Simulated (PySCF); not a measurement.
# Run report: CuN2H4, single-point calculation

System: CuN2H4 (Cu(NH2)2), multiplicity 2, SMILES [NH2][Cu][NH2].
Method: CAM-B3LYP/3-21G, UKS (PySCF 2.14.0).

The geometry comes from this level: GFN2-xTB.

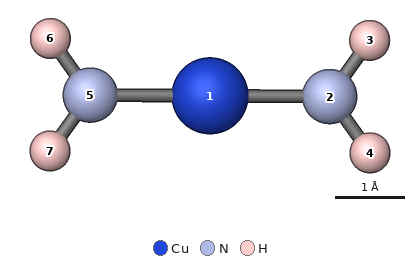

**Figure 1.** The input geometry (ball-and-stick view, seen at a tilt; atoms are numbered from 1 in the order of the input). Sticks mark near contacts. Bond lengths as drawn: Cu–N 1.75 Å and H–N 1.01 Å.

### Input (run.py)
```python
from pyscf import gto, dft

system = gto.M(
    atom='''
Cu    -0.000040    -0.001450    -0.000120
N      0.005990    -0.026210     1.753120
H      0.637310     0.496840     2.342780
H     -0.626940    -0.552240     2.337760
N     -0.006340     0.022930    -1.753290
H      0.628890     0.552410    -2.332330
H     -0.638870    -0.492270    -2.347910
''',
    basis='3-21g',
    spin=1,
    verbose=4,
    max_memory=1860,
)

calc0 = dft.UKS(system)
calc0.xc = 'cam-b3lyp'
calc0.conv_tol = 1e-10
calc0.grids.level = 4
calc0.kernel()
if not calc0.converged:
    calc0 = calc0.newton().run(calc0.mo_coeff, calc0.mo_occ)

etot = calc0.e_tot
print(f'total energy: {etot:.8f} hartree')
```

Hardware: 1 thread of Arm Neoverse V2, 24 GiB of memory available, shared host.

Launched with:
```bash
OMP_NUM_THREADS=1 python run.py
```

### What the program printed
```
PySCF version 2.14.0

[INPUT] num. atoms = 7
[INPUT] num. electrons = 47
[INPUT] charge = 0
[INPUT] spin (= nelec alpha-beta = 2S) = 1
[INPUT] symmetry False subgroup None
[INPUT] Mole.unit = angstrom
[INPUT] Symbol           X                Y                Z      unit          X                Y                Z       unit  Magmom
[INPUT]  1 Cu    -0.000040000000  -0.001450000000  -0.000120000000 AA   -0.000075589045  -0.002740102881  -0.000226767135 Bohr   0.0
[INPUT]  2 N      0.005990000000  -0.026210000000   1.753120000000 AA    0.011319459486  -0.049529721725   3.312916663498 Bohr   0.0
[INPUT]  3 H      0.637310000000   0.496840000000   2.342780000000 AA    1.204341356447   0.938891527729   4.427212570109 Bohr   0.0
[INPUT]  4 H     -0.626940000000  -0.552240000000   2.337760000000 AA   -1.184744896535  -1.043582355030   4.417726144963 Bohr   0.0
[INPUT]  5 N     -0.006340000000   0.022930000000  -1.753290000000 AA   -0.011980863630   0.043331420036  -3.313237916939 Bohr   0.0
[INPUT]  6 H      0.628890000000   0.552410000000  -2.332330000000 AA    1.188429862478   1.043903608471  -4.407464932107 Bohr   0.0
[INPUT]  7 H     -0.638870000000  -0.492270000000  -2.347910000000 AA   -1.207289329201  -0.930255479340  -4.436906865128 Bohr   0.0

nuclear repulsion = 173.982855692067
number of shells = 29
number of NR pGTOs = 96
number of NR cGTOs = 53
basis = 3-21g
ecp = {}

******** <class 'pyscf.dft.uks.UKS'> ********
method = UKS
initial guess = minao
damping factor = 0
level_shift factor = 0
DIIS = <class 'pyscf.scf.diis.CDIIS'>
diis_start_cycle = 1
diis_space = 8
diis_damp = 0
SCF conv_tol = 1e-10
SCF conv_tol_grad = None
SCF max_cycles = 50
direct_scf = True
direct_scf_tol = 1e-13
number electrons alpha = 24  beta = 23
XC library pyscf.dft.libxc version 7.0.0
    S. Lehtola, C. Steigemann, M. J.T. Oliveira, and M. A.L. Marques.,  SoftwareX 7, 1–5 (2018)
XC functionals = cam-b3lyp
    T. Yanai, D. P. Tew, and N. C. Handy.,  Chem. Phys. Lett. 393, 51 (2004)
radial grids:
    Treutler-Ahlrichs [JCP 102, 346 (1995); DOI:10.1063/1.469408] (M4) radial grids

becke partition: Becke, JCP 88, 2547 (1988); DOI:10.1063/1.454033
pruning grids: <function nwchem_prune>
grids dens level: 4
symmetrized grids: False
atomic radii adjust function: <function treutler_atomic_radii_adjust>
small_rho_cutoff = 0
Set gradient conv threshold to 1e-05
tot grids = 148968
init E= -1742.17604046693
  alpha nocc = 24  HOMO = -0.10426742476713  LUMO = -0.0147799373790876
  beta  nocc = 23  HOMO = -0.125795211955447  LUMO = -0.10426742476713

WARN: HOMO -0.10426742476713 >= LUMO -0.10426742476713

cycle= 1 E= -1743.323970912  delta_E= -1.15  |g|= 1.23  |ddm|= 1.86
  alpha nocc = 24  HOMO = -0.160953865228612  LUMO = 0.00014154935296572
  beta  nocc = 23  HOMO = -0.197100942027694  LUMO = -0.109847195156492
  HOMO = -0.160953865229  LUMO = -0.109847195156  gap/eV = 1.39068
cycle= 2 E= -1742.4972690386  delta_E= 0.827  |g|= 2.27  |ddm|=  1.8
  alpha nocc = 24  HOMO = -0.239531260874324  LUMO = 0.000575298097970905
  beta  nocc = 23  HOMO = -0.246024563116192  LUMO = -0.017553400447079
  HOMO = -0.239531260874  LUMO = -0.0175534004471  gap/eV = 6.04033
cycle= 3 E= -1743.70175358005  delta_E= -1.2  |g|= 0.0508  |ddm|= 1.06
  alpha nocc = 24  HOMO = -0.249926771924374  LUMO = 0.00180886689660327
  beta  nocc = 23  HOMO = -0.263047171009886  LUMO = 0.000627347524273202
  HOMO = -0.249926771924  LUMO = 0.000627347524273  gap/eV = 6.81792
cycle= 4 E= -1743.70350548094  delta_E= -0.00175  |g|= 0.0401  |ddm|= 0.0885
  alpha nocc = 24  HOMO = -0.242130673482637  LUMO = 0.00181603178205688
  beta  nocc = 23  HOMO = -0.257070403780341  LUMO = 0.000653168075382344
  HOMO = -0.242130673483  LUMO = 0.000653168075382  gap/eV = 6.60648
cycle= 5 E= -1743.70430604078  delta_E= -0.000801  |g|= 0.0131  |ddm|= 0.0326
  alpha nocc = 24  HOMO = -0.243802075668187  LUMO = 0.001822089757887
  beta  nocc = 23  HOMO = -0.260347440991615  LUMO = 0.000651626571096783
  HOMO = -0.243802075668  LUMO = 0.000651626571097  gap/eV = 6.65192
cycle= 6 E= -1743.70458695597  delta_E= -0.000281  |g|= 0.00577  |ddm|= 0.0421
  alpha nocc = 24  HOMO = -0.243129790187163  LUMO = 0.00182384653044092
  beta  nocc = 23  HOMO = -0.26130490470609  LUMO = 0.000650648005703413
  HOMO = -0.243129790187  LUMO = 0.000650648005703  gap/eV = 6.63360
cycle= 7 E= -1743.70463730544  delta_E= -5.03e-05  |g|= 0.00123  |ddm|= 0.0214
  alpha nocc = 24  HOMO = -0.243012012893215  LUMO = 0.00182409711570689
  beta  nocc = 23  HOMO = -0.261593683280156  LUMO = 0.00064937123051844
  HOMO = -0.243012012893  LUMO = 0.000649371230518  gap/eV = 6.63036
cycle= 8 E= -1743.70463891704  delta_E= -1.61e-06  |g|= 0.000211  |ddm|= 0.00299
  alpha nocc = 24  HOMO = -0.242961973571676  LUMO = 0.00182410944114111
  beta  nocc = 23  HOMO = -0.261631413334935  LUMO = 0.00064945222477897
  HOMO = -0.242961973572  LUMO = 0.000649452224779  gap/eV = 6.62900
cycle= 9 E= -1743.70463899028  delta_E= -7.32e-08  |g|= 0.000165  |ddm|= 0.000593
  alpha nocc = 24  HOMO = -0.242948158194348  LUMO = 0.00182412246934189
  beta  nocc = 23  HOMO = -0.261640188665402  LUMO = 0.000649462035158586
  HOMO = -0.242948158194  LUMO = 0.000649462035159  gap/eV = 6.62863
cycle= 10 E= -1743.7046390074  delta_E= -1.71e-08  |g|= 3.97e-05  |ddm|= 0.000203
  alpha nocc = 24  HOMO = -0.242941581847345  LUMO = 0.00182414264499869
  beta  nocc = 23  HOMO = -0.261646485023675  LUMO = 0.000649421896228868
  HOMO = -0.242941581847  LUMO = 0.000649421896229  gap/eV = 6.62845
cycle= 11 E= -1743.70463900991  delta_E= -2.51e-09  |g|= 9.65e-06  |ddm|= 0.000149
  alpha nocc = 24  HOMO = -0.242941925535119  LUMO = 0.00182413891631753
  beta  nocc = 23  HOMO = -0.261646073874827  LUMO = 0.000649412040618584
  HOMO = -0.242941925535  LUMO = 0.000649412040619  gap/eV = 6.62846
cycle= 12 E= -1743.70463901021  delta_E= -3.04e-10  |g|= 4.84e-06  |ddm|= 4.14e-05
  alpha nocc = 24  HOMO = -0.242942037518906  LUMO = 0.00182413879779445
  beta  nocc = 23  HOMO = -0.261646254815629  LUMO = 0.000649408115982928
  HOMO = -0.242942037519  LUMO = 0.000649408115983  gap/eV = 6.62846
cycle= 13 E= -1743.70463901038  delta_E= -1.7e-10  |g|= 3.53e-06  |ddm|= 2.58e-05
  alpha nocc = 24  HOMO = -0.242942342866063  LUMO = 0.00182413897593502
  beta  nocc = 23  HOMO = -0.26164632215818  LUMO = 0.000649406859003687
  HOMO = -0.242942342866  LUMO = 0.000649406859004  gap/eV = 6.62847
cycle= 14 E= -1743.70463901056  delta_E= -1.79e-10  |g|= 2.12e-06  |ddm|= 4.26e-05
  alpha nocc = 24  HOMO = -0.242941985391218  LUMO = 0.00182413924351276
  beta  nocc = 23  HOMO = -0.261646187491525  LUMO = 0.000649408255816366
  HOMO = -0.242941985391  LUMO = 0.000649408255816  gap/eV = 6.62846
cycle= 15 E= -1743.70463901062  delta_E= -6.05e-11  |g|= 1.22e-06  |ddm|= 2.76e-05
  alpha nocc = 24  HOMO = -0.242942164913008  LUMO = 0.00182413903536892
  beta  nocc = 23  HOMO = -0.261646338573651  LUMO = 0.000649407865129118
  HOMO = -0.242942164913  LUMO = 0.000649407865129  gap/eV = 6.62846
```

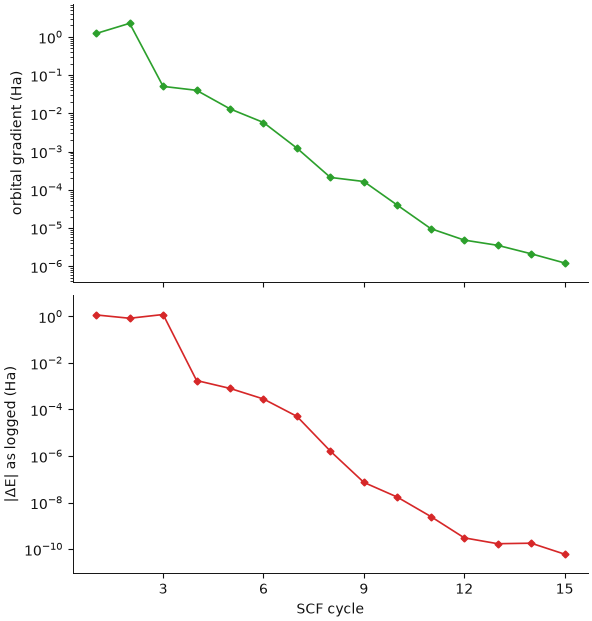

**Figure 2.** Convergence of the self-consistent field: orbital gradient and size of the energy change against the SCF cycle. The residual falls almost steadily, with no more than small rises.

```
Extra cycle  E= -1743.70463901064  delta_E= -1.55e-11  |g|= 1.08e-06  |ddm|= 3.52e-06
converged SCF energy = -1743.70463901064  <S^2> = 0.75362211  2S+1 = 2.0036188
total energy: -1743.70463901 hartree
```

### Summary

```json
{"quantity": "outcome", "value": "converged"}
{"quantity": "total energy", "value": "−1743.704639 hartree"}
{"quantity": "basis functions", "value": "53"}
{"quantity": "⟨S²⟩", "value": "0.754"}
{"quantity": "dipole moment", "value": "0.02 D"}
{"quantity": "wall time", "value": "15 s"}
{"quantity": "peak memory", "value": "0.32 GiB"}
```

### Notes

The record of the run, not the program, notes: logged alpha LUMO and gap are faulty.
